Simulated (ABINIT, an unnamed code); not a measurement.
Two runs on CaC2 (Immm).

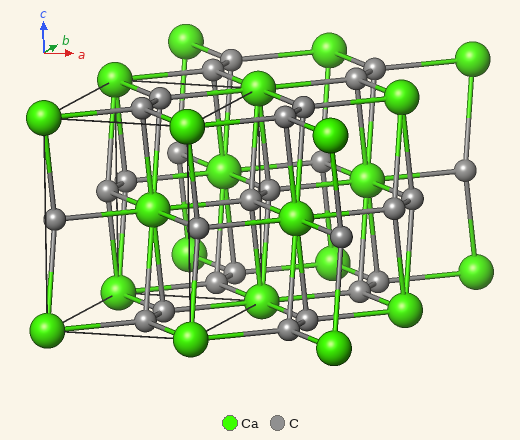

The structure (calcium green, carbon grey). 2×2×1 conventional cells are drawn. Some periodic images of atoms are drawn too.

```
Ca C
1.0
    -1.89488    2.44326    2.68013
     1.89488   -2.44326    2.68013
     1.89488    2.44326   -2.68013
Ca C
1 2
Direct
  0.00000 0.00000 0.00000
  0.37124 0.50000 0.87124
  0.62876 0.50000 0.12876
```

The cell and positions are those that the Materials Project relaxed with its own functionals (PBE, PBE+U or r2SCAN), kept fixed.

The first (ABINIT, G0W0 on PBEsol, norm-conserving files, 4×4×4 mesh, 41 bands, screening to 114.3 eV, Godby-Needs plasmon pole) moved the gap on the mesh from 2.29 eV to 4.43 eV.

What gap does the second give (ABINIT, G0W0 on PBEsol, norm-conserving files, 4×4×4 mesh, 41 bands, screening to 114.3 eV, contour deformation)?

4.40 eV, that is −0.03 eV from the first. These two treatments agree here; that need not hold for other pole counts or grids.

In the G0W0 run levels were corrected at 2 k points alone, so a gap called «on the mesh» is the least over those, and an edge elsewhere would be missed.

The 4×4×4 mesh is coarse for this cell, which bears on the long-range parts of exchange and screening.

Measured cost of this study's runs, whether or not they are used above (ABINIT, PBEsol, CaC2, 3 atoms, cutoff 37 Ha), all on 4 MPI ranks of Arm Neoverse V1, shared host:

| run | k-mesh | bands | screening cutoff | frequencies | wall time |
| --- | --- | --- | --- | --- | --- |
| SCF | 6×6×6 | – | – | – | 29 s |
| states at fixed density | 4×4×4 | 97 | – | – | 49 s |
| screening | 4×4×4 | 41 | 4.2 Ha | plasmon pole | 86 s |
| G0W0 self-energy | 4×4×4 | 41 | 4.2 Ha | plasmon pole | 13 s |
| screening | 4×4×4 | 41 | 4.2 Ha | – | 94 s |
| G0W0 self-energy | 4×4×4 | 41 | 4.2 Ha | contour deformation | 13 s |

Each time is that of one step. Some steps read the files of earlier runs, which need not all be listed here.

[Paths, hosts, dates, memory and timing lines, banners, echoed tables and standing remarks are left out of the program output.]

[Logs are printed without paths, hosts, clocks, repeated set-up lines and the standing remarks that a program may print on its own settings, such as how far it seeks lower states.]

[Runs of the session that timed out or met a known fault of the program may be left out.]

[Hosts, paths, dates, database ids (printed as entryN), source tags and the programs' standing remarks are cut or masked in the printed files.]

[G0W0 gaps are taken among the corrected bands and points alone; a level outside them can change the order at an edge.]

[Where the unnamed code stands beside ABINIT at settings called matched, ABINIT's density can come from a denser mesh and the files from another edition; pairs whose starting gaps differed by over 0.03 eV were left out, so agreement reads better than it is.]
